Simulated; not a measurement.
# Moving the knobs of a GW run on Na3WO4Cl (P4/nmm)

Aim: change settings of a G0W0 run on Na3WO4Cl (P4/nmm) and see what moves.

Method: G0W0 on PBE, plane waves, PAW; PAW set soft_1.

## (1) Set-up

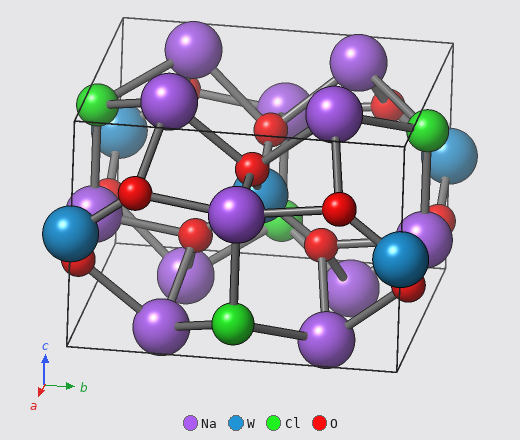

The starting structure, seen slightly off an axis (sodium purple, tungsten blue, chlorine green, oxygen red). Some periodic images of atoms are drawn too.

Geometry: measured cell, ions relaxed with PBE. The runs that relaxed it are not among those shown. Spin-orbit coupling is left out unless a step names it.

## (2) The base run: 2×2×2 mesh, 473 empty bands, screening to 78 eV, PAW set soft_1 files

G0W0 replaces the xc potential by the self-energy, built once from these orbitals. Only a window of levels is corrected, while the sums run over the empty bands that the input names. This step takes PAW set soft_1 files.

input.yaml reads:

```yaml
crystal:
  lattice:
    - [7.5181, 0.0, 0.0]
    - [0.0, 7.5181, 0.0]
    - [0.0, 0.0, 5.36]
  atoms:
    - { symbol: Na, position: [0.5, 0.0, 0.3583961323] }
    - { symbol: Na, position: [0.0, 0.5, 0.6416038677] }
    - { symbol: Na, position: [0.75, 0.25, 0.0] }
    - { symbol: Na, position: [0.25, 0.25, 0.0] }
    - { symbol: Na, position: [0.25, 0.75, 0.0] }
    - { symbol: Na, position: [0.75, 0.75, 0.0] }
    - { symbol: W, position: [0.0, 0.0, 0.5] }
    - { symbol: W, position: [0.5, 0.5, 0.5] }
    - { symbol: Cl, position: [0.5, 0.0, 0.842004016] }
    - { symbol: Cl, position: [0.0, 0.5, 0.157995984] }
    - { symbol: O, position: [0.8093847799, 0.0, 0.2988767308] }
    - { symbol: O, position: [0.5, 0.3093847799, 0.2988767308] }
    - { symbol: O, position: [0.1906152201, 0.0, 0.2988767308] }
    - { symbol: O, position: [0.5, 0.6906152201, 0.2988767308] }
    - { symbol: O, position: [0.3093847799, 0.5, 0.7011232692] }
    - { symbol: O, position: [0.0, 0.1906152201, 0.7011232692] }
    - { symbol: O, position: [0.6906152201, 0.5, 0.7011232692] }
    - { symbol: O, position: [0.0, 0.8093847799, 0.7011232692] }
kpoints:
  mp_grid: { grid: [2, 2, 2] }
hamiltonian:
  xc: pbe
  pseudopotentials: { kind: paw, paw: { folder: soft_1 } }
scf:
  occupations: { method: fixed }
gw:
  n_empty_bands: 473
  ecut_chi: 78
  qp_bands: [v4, c4]
  qp_kpoints: band_edges
  screening: { model: contour_deformation }
```

On the command line:

```bash
$ dft run input.yaml --threads 2 --pin off --max-ram 92160MiB --backend cuda --events-out ev --progress --plain --runs-dir out --devices 1 --max-vram 13GiB
```

Numbers of over 12 decimals in the logs are rounded to 6 here.

Output:

```text
GPUs: using 1 of 1 available (devices: 1).
Engine: dft, x86_64-unknown-linux-gnu
Pseudopotentials: kind: paw
Pseudopotential: Na, paw, valence charge 9, recommended cutoff 420 eV (normal), soft_1/Na.paw
Pseudopotential: W, paw, valence charge 14, recommended cutoff 420 eV (normal), soft_1/W.paw
Pseudopotential: Cl, paw, valence charge 7, recommended cutoff 420 eV (normal), soft_1/Cl.paw
Pseudopotential: O, paw, valence charge 6, recommended cutoff 420 eV (normal), soft_1/O.paw
Functional definition: PBE
  parameter kappa = 0.804
  parameter beta = 0.066725
  exchange = pbe_x(kappa = kappa, mu = beta*pi^2/3)
  correlation = pbe_c(beta = beta)
device memory: the entry about to start is reckoned to put 3.2 GiB on a device that reports 15.6 GiB free (of which the cap on the GPU budget leaves the run 13.0 GiB)
GPU FFT provider: cuFFT
GPU libraries: cuBLAS 13.8.2, cuFFT 12.4.0, cuSOLVER 12.3.4
Crystal: 18 atoms, lattice volume = 302.957 Å³
Basis set: ecut = 420 eV, 5929 PW (Γ)
Bands: 90, of which v1, the nominal top of the filled ones, is band 72 counted from 1 (71 counted from 0)
Symmetry: 16 space group operations
Space group: P4/nmm (ITA 129), of the structure as read, at distance tolerance 6.7e-5 Å
k-points: 6 of 8
Non-local potential: Na, projectors of the file, l = 0: 3, l = 1: 2, l = 2: 1
Non-local potential: W, projectors of the file, l = 0: 3, l = 1: 2, l = 2: 2, l = 3: 1
Non-local potential: Cl, projectors of the file, l = 0: 2, l = 1: 2, l = 2: 1
Non-local potential: O, projectors of the file, l = 0: 2, l = 1: 2, l = 2: 1
PAW form: soft (Blöchl's): semilocal exchange-correlation on the pseudo side does not see the compensation charge
PAW one-centre angular grid: Na, 110 points (default); XC on 64 Gauss nodes
PAW one-centre angular grid: W, 590 points (default); XC on 64 Gauss nodes
PAW one-centre angular grid: Cl, 110 points (default); XC on 64 Gauss nodes
PAW one-centre angular grid: O, 110 points (default); XC on 64 Gauss nodes
Initial density: superposition of atomic densities (chi_scale 0.1, normalization cell, long waves kept (reshape's long-wave potential 0.05 eV rms))
Initial wavefunctions: pseudopotential atomic-orbital guess
GPU buffer pool allocated for 104976 grid points (all kernels)
GPU transforms: local potential and band sums: pruned to the plane-wave sphere, on 54×54×36
Functional: x = pbe(κ = 0.804, μ = 0.219515), c = pbe(β = 0.066725)
SCF iter   1: F=—  HF=-36418.700110 eV  |F-HF|=—  |Δ(HF+E_count)|=         —  Δρ=9.22e-2  dr2=3.57e1  ethr=3.10e-3  ⟨swp⟩=5.0  Hψ=1608  notcnv=0  defer=83
preconditioner: auto → Resta (q_TF=auto, 2.410 Å⁻¹)  ε∞=3.3  [insulator: Δε(μ)=4.376 eV  Ē_g=12.616 eV  n_scr=68 (ndim 8)  ℏωp=19.1 eV  f_vac=0.000  ε∞_Penn≈3.3]
[...]
NSCF: frozen V_eff on 6 k-points
G₀W₀ screening: q 1/6
[... further progress lines ...]
SCF converged after 10 iterations
Free energy (F): -36407.002986 eV
Harris-Foulkes:  -36407.002986 eV  (|F-HF|=1.30e-8)
Internal energy: -36407.002986 eV  (E = F + TS)
E sigma→0 (E₀):  -36407.002986 eV
Fermi energy:    2.481616 eV
--- Per-component energies (eV) ---
  E_band       = -2087.568672
  E_kinetic    = 3168.047486
  E_local      = -15227.642245  (includes V_loc(G=0)·N_el)
  E_nonlocal   = 2102.187179
  E_hartree    = 5422.792424
  E_xc         = -1544.460673
  E_vxc        = -1709.550440  (∫ρ·V_xc dr)
  E_paw        = -21533.546170  (= ΣΔE_a)
  E_vpaw       = -1266.207661  (= ΣTr[D̂ρ^β])
  E_aug_tail   = 0.006852  (compensation charges beyond the density's cutoff)
  E_ewald      = -8794.387840
  E_smearing   = -0.000000  (= −TS)
  E_closure    = 0.000000  (closes the sum)
  Σ components = -36407.002986   (vs F -36407.002986, Δ=0.00e0)
--- Band table (eV; the first three rows and the last of 6) ---
  k-point 0: bands = [... 68 lower, 2.1795, 2.3345, 2.3345, 2.4615, 7.1466, 7.5323, 7.8334, 8.0222, ... 14 higher]
  k-point 1: bands = [... 68 lower, 2.3913, 2.4407, 2.4791, 2.4791, 7.7364, 7.9645, 8.0760, 8.1884, ... 14 higher]
  k-point 2: bands = [... 68 lower, 2.3307, 2.3307, 2.3825, 2.3825, 7.6877, 7.6877, 7.7709, 7.7709, ... 14 higher]
  k-point 5: bands = [... 68 lower, 2.2631, 2.2631, 2.4816, 2.4816, 7.8643, 7.8643, 8.1518, 8.1518, ... 14 higher]
--- G₀W₀: contour deformation, 6 samples at zero and on the imaginary axis and 1 off it, 8 q-points, 473 empty bands' worth ---
  eigenvalues of the whole cell's RPA ε∞ on this k-mesh (on a slab, of 1 + 4πα/V) = 2.4713, 2.4713, 2.4861; static W/v taken at q = 0 is 0.403536
  bands read: the sum over 545 bands ends inside a degenerate multiplet in 4 slots, whose members it reads at an even weight; the widest, k=2: bands 545 to 546 (counted from 1) at 1/2 each
  gw.qp_kpoints: band_edges: 6 of 6 stored k-points solved, in 1 pass; an edge of the gap read off the rows below is read off those points alone
    ik  band        ε_KS         Σx   Σc(E_QP)       V_xc       Z   E_QP_lin       E_QP  E_QP is
     0    69      2.1795   -24.8989     4.3052   -19.4968  0.7629     1.0656     1.0827  root
     0    70      2.3345   -24.9015     4.1960   -19.6192  0.7656     1.2322     1.2483  root
     0    71      2.3345   -24.9015     4.1960   -19.6192  0.7656     1.2322     1.2483  root
     0    72      2.4615   -25.3263     4.2234   -20.1003  0.7637     1.4456     1.4589  root
     0    73      7.1466    -7.4874    -3.2545   -11.8031  0.8493     8.2165     8.2078  root
     0    74      7.5323   -15.0182    -3.4776   -20.4146  0.8133     9.4868     9.4510  root
     0    75      7.8334   -13.9084    -3.4737   -19.1911  0.8171     9.6744     9.6423  root
     0    76      8.0222   -13.2235    -3.4392   -18.3839  0.8217     9.7711     9.7433  root
[...]
5    73      7.8643   -15.9723    -3.4655   -21.4656  0.8056     9.9349     9.8921  root
     5    74      7.8643   -15.9723    -3.4655   -21.4656  0.8056     9.9349     9.8921  root
     5    75      8.1518   -16.5298    -3.3954   -22.0337  0.8022    10.3071    10.2604  root
     5    76      8.1518   -16.5298    -3.3954   -22.0337  0.8022    10.3071    10.2604  root
```

It took 48 s on 1 × NVIDIA H100 80GB HBM3 (shared by 6 runs) with 2 threads of AMD EPYC 7R13 (Zen 3), shared host; peak memory 1.7 GiB.

Reading the cycles: dr2 is the Hartree energy of the density residual (eV), the measure of convergence; HF is the Harris–Foulkes estimate of the energy, which meets the free energy F at convergence.

Numbers from this step:

| Quantity | Value |
| --- | --- |
| bands summed | 545 |
| RPA ε∞ on this mesh (eigenvalues) | 2.471, 2.471, 2.486 |
| plane waves in the screening matrix | 487 |
| q-points in the mesh | 8 |
| G0W0 gap on the mesh | 6.738 eV |
| k of the valence top | -0.5, -0.5, -0.5 |
| k of the conduction bottom | 0, 0, 0 |
| starting gap on the mesh | 4.665 eV |
| Z at the valence top | 0.7632 |
| Z at the conduction bottom | 0.8493 |
| least direct G0W0 gap on the computed points | 6.749 eV |

The gap on the mesh goes from 4.66 eV to 6.74 eV, a correction of +2.07 eV. Between the two edge states, bare exchange in place of the xc potential would open the gap by 9.61 eV, and correlation takes back 7.54 eV.

## (3) Variant: wider window of levels

input.yaml, as its differences from that of step 2:

```diff
@@ -32,6 +32,6 @@
 gw:
-  n_empty_bands: 473
-  ecut_chi: 78
-  qp_bands: [v4, c4]
-  qp_kpoints: band_edges
+  n_empty_bands: 687
+  ecut_chi: 100
+  qp_bands: [v8, c6]
+  qp_kpoints: [[0, 0, 0]]
   screening: { model: contour_deformation }
```

Output:

```text
GPUs: using 1 of 1 available (devices: 1).
[...]
GPU FFT provider: cuFFT
GPU libraries: cuBLAS 13.8.2, cuFFT 12.4.0, cuSOLVER 12.3.4
Crystal: 18 atoms, lattice volume = 302.957 Å³
Basis set: ecut = 420 eV, 5929 PW (Γ)
Bands: 90, of which v1, the nominal top of the filled ones, is band 72 counted from 1 (71 counted from 0)
Symmetry: 16 space group operations
[...]
k-points: 6 of 8
[...]
GPU buffer pool allocated for 104976 grid points (all kernels)
[...]
SCF iter   1: F=—  HF=-36418.700110 eV  |F-HF|=—  |Δ(HF+E_count)|=         —  Δρ=9.22e-2  dr2=3.57e1  ethr=3.10e-3  ⟨swp⟩=5.0  Hψ=1608  notcnv=0  defer=83
[...]
SCF iter  10: F=-36407.002986 eV  HF=-36407.002986 eV  |F-HF|=1.30e-8  |Δ(HF+E_count)|=   3.85e-8  Δρ=2.25e-6  dr2=1.90e-8  ethr=6.94e-11  ⟨swp⟩=10.3  Hψ=2531  notcnv=0
SCF 1 converged in 10 iterations: F = -36407.002986 eV  dr2 = 1.90e-8
[...]
NSCF: frozen V_eff on 6 k-points
[...]
G₀W₀ screening: q 1/6
[... further progress lines ...]
SCF converged after 10 iterations
Free energy (F): -36407.002986 eV
[...]
Internal energy: -36407.002986 eV  (E = F + TS)
E sigma→0 (E₀):  -36407.002986 eV
Fermi energy:    2.481616 eV
[...]
--- Band table (eV; the first three rows and the last of 6) ---
  k-point 0: bands = [... 68 lower, 2.1795, 2.3345, 2.3345, 2.4615, 7.1466, 7.5323, 7.8334, 8.0222, ... 14 higher]
  k-point 1: bands = [... 68 lower, 2.3913, 2.4407, 2.4791, 2.4791, 7.7364, 7.9645, 8.0760, 8.1884, ... 14 higher]
  k-point 2: bands = [... 68 lower, 2.3307, 2.3307, 2.3825, 2.3825, 7.6877, 7.6877, 7.7709, 7.7709, ... 14 higher]
  k-point 5: bands = [... 68 lower, 2.2631, 2.2631, 2.4816, 2.4816, 7.8643, 7.8643, 8.1518, 8.1518, ... 14 higher]
[...]
0    65      1.8766   -21.4815     2.9086   -16.7818  0.7957     0.0435     0.0855  root
     0    66      1.9618   -24.6333     4.2089   -19.2239  0.7592     0.7402     0.7614  root
     0    67      1.9889   -25.5351     4.3347   -20.0301  0.7633     0.7988     0.8186  root
     0    68      2.1795   -24.8989     4.2233   -19.4968  0.7602     0.9809     1.0008  root
     0    69      2.1795   -24.8989     4.2233   -19.4968  0.7602     0.9809     1.0008  root
     0    70      2.3345   -24.9015     4.1094   -19.6192  0.7629     1.1428     1.1617  root
     0    71      2.3345   -24.9015     4.1094   -19.6192  0.7629     1.1428     1.1617  root
     0    72      2.4615   -25.3263     4.1347   -20.1003  0.7609     1.3543     1.3702  root
     0    73      7.1466    -7.4874    -3.3026   -11.8031  0.8482     8.1675     8.1597  root
     0    74      7.5323   -15.0182    -3.6015   -20.4146  0.8109     9.3581     9.3271  root
     0    75      7.8334   -13.9084    -3.5865   -19.1911  0.8148     9.5574     9.5295  root
     0    76      8.0222   -13.2235    -3.5444   -18.3839  0.8195     9.6623     9.6381  root
     0    77      8.0482   -16.5958    -3.5670   -22.1418  0.7972    10.0694    10.0272  root
     0    78      8.7268   -11.7835    -3.3539   -16.6442  0.8234    10.2542    10.2335  root
```

Elapsed: 24 s, on 1 × NVIDIA H100 80GB HBM3 (shared by 6 runs) with 2 threads; peak memory 1.9 GiB.

Absolute levels on the run's own zero. QP, by row:

```csv
k index,band,KS (eV),Sigma_x (eV),Sigma_c (eV),Vxc (eV),Z,QP linearised (eV),QP (eV),source,doubts
0,65,1.877,-21.48,2.909,-16.78,0.7957,0.0435,0.0855,root,
0,66,1.962,-24.63,4.209,-19.22,0.7592,0.7402,0.7614,root,
0,67,1.989,-25.54,4.335,-20.03,0.7633,0.7988,0.8186,root,
0,68,2.179,-24.9,4.223,-19.5,0.7602,0.9809,1.001,root,
0,69,2.179,-24.9,4.223,-19.5,0.7602,0.9809,1.001,root,
0,70,2.334,-24.9,4.109,-19.62,0.7629,1.143,1.162,root,
0,71,2.334,-24.9,4.109,-19.62,0.7629,1.143,1.162,root,
0,72,2.462,-25.33,4.135,-20.1,0.7609,1.354,1.37,root,
0,73,7.147,-7.487,-3.303,-11.8,0.8482,8.168,8.16,root,
0,74,7.532,-15.02,-3.602,-20.41,0.8109,9.358,9.327,root,
0,75,7.833,-13.91,-3.587,-19.19,0.8148,9.557,9.53,root,
0,76,8.022,-13.22,-3.544,-18.38,0.8195,9.662,9.638,root,
0,77,8.048,-16.6,-3.567,-22.14,0.7972,10.07,10.03,root,
0,78,8.727,-11.78,-3.354,-16.64,0.8234,10.25,10.23,root,
```

Against the base:

```
              setting        base      variant
          empty bands         473          687
screening cutoff (eV)          78          100
         levels asked    v4 to c4     v8 to c6
         points asked  band edges  [[0, 0, 0]]
```

## (4) Variant: other PAW set

This step: G0W0 on PBE, plane waves, PAW.

input.yaml, as its differences from that of step 3:

```diff
@@ -28,3 +28,3 @@
   xc: pbe
-  pseudopotentials: { kind: paw, paw: { folder: soft_1 } }
+  pseudopotentials: { kind: paw, source: dft }
 scf:
@@ -34,4 +34,4 @@
   ecut_chi: 100
-  qp_bands: [v8, c6]
-  qp_kpoints: [[0, 0, 0]]
+  qp_bands: [v4, c4]
+  qp_kpoints: band_edges
   screening: { model: contour_deformation }
```

Output:

```text
GPUs: using 1 of 1 available (devices: 1).
[...]
GPU FFT provider: cuFFT
GPU libraries: cuBLAS 13.8.2, cuFFT 12.4.0, cuSOLVER 12.3.4
Crystal: 18 atoms, lattice volume = 302.957 Å³
Basis set: ecut = 930 eV, 19535 PW (Γ)
Bands: 104, of which v1, the nominal top of the filled ones, is band 86 counted from 1 (85 counted from 0)
Symmetry: 16 space group operations
[...]
k-points: 6 of 8
[...]
GPU buffer pool allocated for 486000 grid points (all kernels)
[...]
SCF iter   1: F=—  HF=-51407.538385 eV  |F-HF|=—  |Δ(HF+E_count)|=         —  Δρ=1.07e-1  dr2=2.67e1  ethr=3.10e-3  ⟨swp⟩=5.0  Hψ=2286  notcnv=0  defer=85
[...]
SCF iter  10: F=-51397.357289 eV  HF=-51397.357289 eV  |F-HF|=3.40e-8  |Δ(HF+E_count)|=   5.04e-7  Δρ=5.91e-6  dr2=6.17e-8  ethr=5.81e-11  ⟨swp⟩=13.3  Hψ=3777  notcnv=0
SCF 1 converged in 10 iterations: F = -51397.357289 eV  dr2 = 6.17e-8
[...]
G₀W₀ screening: q 1/6
[... further progress lines ...]
SCF converged after 10 iterations
Free energy (F): -51397.357289 eV
[...]
Internal energy: -51397.357289 eV  (E = F + TS)
E sigma→0 (E₀):  -51397.357289 eV
Fermi energy:    2.967503 eV
[...]
--- Band table (eV; the first three rows and the last of 6) ---
  k-point 0: bands = [... 82 lower, 2.6654, 2.8205, 2.8205, 2.9475, 7.6326, 8.0136, 8.3179, 8.5058, ... 14 higher]
  k-point 1: bands = [... 82 lower, 2.8766, 2.9269, 2.9651, 2.9651, 8.2182, 8.4467, 8.5581, 8.6712, ... 14 higher]
  k-point 2: bands = [... 82 lower, 2.8162, 2.8162, 2.8687, 2.8687, 8.1722, 8.1722, 8.2526, 8.2526, ... 14 higher]
  k-point 5: bands = [... 82 lower, 2.7489, 2.7489, 2.9675, 2.9675, 8.3465, 8.3465, 8.6348, 8.6348, ... 14 higher]
[...]
0    83      2.6654   -24.9444     4.2189   -19.5346  0.7605     1.4542     1.4745  root
     0    84      2.8205   -24.9524     4.1058   -19.6619  0.7632     1.6165     1.6358  root
     0    85      2.8205   -24.9524     4.1058   -19.6619  0.7632     1.6165     1.6358  root
     0    86      2.9475   -25.3820     4.1297   -20.1471  0.7612     1.8261     1.8424  root
     0    87      7.6326    -7.5223    -3.3139   -11.8376  0.8483     8.6416     8.6340  root
     0    88      8.0136   -14.9913    -3.6065   -20.3927  0.8108     9.8392     9.8085  root
     0    89      8.3179   -13.9087    -3.5927   -19.1977  0.8146    10.0418    10.0141  root
     0    90      8.5058   -13.1885    -3.5520   -18.3510  0.8196    10.1402    10.1163  root
[...]
5    87      8.3465   -15.9477    -3.5989   -21.4473  0.8028    10.2840    10.2471  root
     5    88      8.3465   -15.9477    -3.5989   -21.4473  0.8028    10.2840    10.2471  root
     5    89      8.6348   -16.5019    -3.5362   -22.0128  0.7993    10.6495    10.6094  root
     5    90      8.6348   -16.5019    -3.5362   -22.0128  0.7993    10.6495    10.6094  root
```

Wall time 49 s (1 × NVIDIA H100 80GB HBM3 (shared by 6 runs) with 2 threads); peak memory 3.7 GiB.

The G0W0 gap on the mesh is 6.780 eV.

Against the base:

| setting | base | variant |
| --- | --- | --- |
| files | PAW set soft_1 | hard PAW |
| empty bands | 473 | 687 |
| screening cutoff (eV) | 78 | 100 |

| quantity | variant | base |
| --- | --- | --- |
| starting gap on the mesh | 4.665 | 4.665 |
| G0W0 gap on the mesh | 6.780 | 6.738 |
| least direct G0W0 gap on the computed points | 6.792 | 6.749 |
| Z at the valence top | 0.761 | 0.763 |
| Z at the conduction bottom | 0.848 | 0.849 |

## (5) Results

- base: 6.74 eV, 48 s
- wider window of levels: direct gap at the listed points 6.79 eV, 24 s
- other PAW set: 6.78 eV, 49 s

What this shows: Wider window of levels: only the listed points were computed; the least direct gap there is 6.79 eV, with empty bands, screening cutoff, levels asked and points asked changed against the base. Other PAW set: the gap moves by +0.04 eV (the plane-wave cutoff goes from 420 to 930 eV). The variant differs from the base in files, empty bands and screening cutoff together, so the change can't be laid to one of them. All runs here use a coarse mesh and modest cutoffs; they test settings and are not final values. The 2×2×2 mesh is coarse for this cell (its supercell is 11 Å along the shortest edge). The RPA ε∞ on it, from the PBE start, is 2.47 and 2.49; such meshes misread the long-range screening, most where the gap is narrow. The many-body steps are scalar-relativistic: spin-orbit coupling is not in them.

[Paths, hosts, dates, memory and timing lines, banners, echoed tables and standing remarks are left out of the program output.]

[Logs are printed without paths, hosts, clocks, repeated set-up lines and the standing remarks that a program may print on its own settings, such as how far it seeks lower states.]

[Runs of the session that timed out or met a known fault of the program may be left out.]

[Cells called generated may have been cut or substituted from an entry of the Crystallography Open Database or the Materials Project.]

[Hosts, paths, dates, database ids (printed as entryN), source tags and the programs' standing remarks are cut or masked in the printed files.]
